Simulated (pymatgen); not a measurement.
# Diffraction lines of CaIrO₃

CaIrO₃ (space group Pnma, No. 62), with a = 5.645 Å, b = 7.646 Å and c = 5.298 Å (computed by DFT). The neutron powder pattern was calculated from the crystal structure from 1° to 30° for neutrons of 1.1545 Å (kinematic theory, the nuclei alone scatter, B factors of 0.2 to 0.4 Å²). Lines under 0.5 % of the strongest are left out.

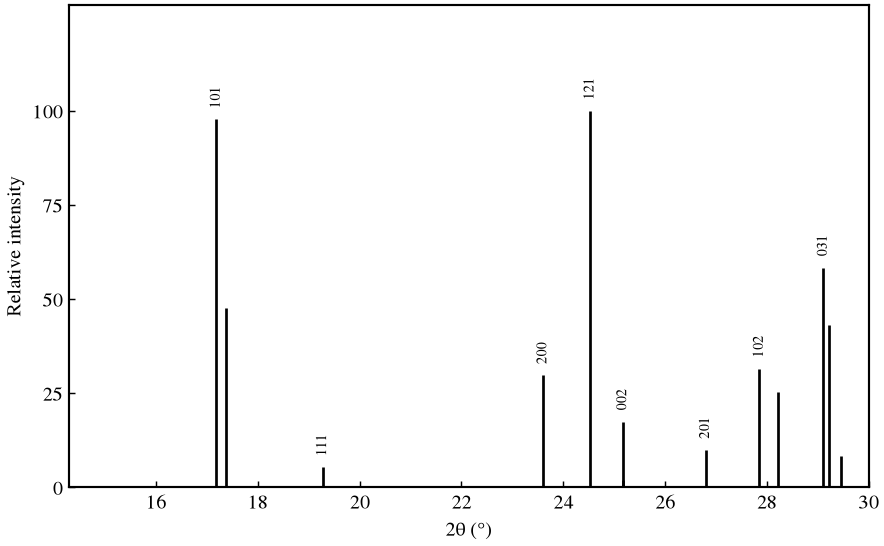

The highest line, (121), stands at 2θ = 24.53° (d = 2.717 Å). The next strongest, (101) at 17.19°, reaches 98 % of it. Eight lines reach a fifth of the strongest: (101), (020), (200), (121), (102), (211), (031) and (112). Towards low angles the pattern ends with (101) at 17.19°, from planes 3.863 Å apart.

Run time: 3.3 s on 1 thread of Intel Xeon Platinum 8375C at 2.90GHz (Ice Lake), shared host (pymatgen, neutron powder pattern, CaIrO3).
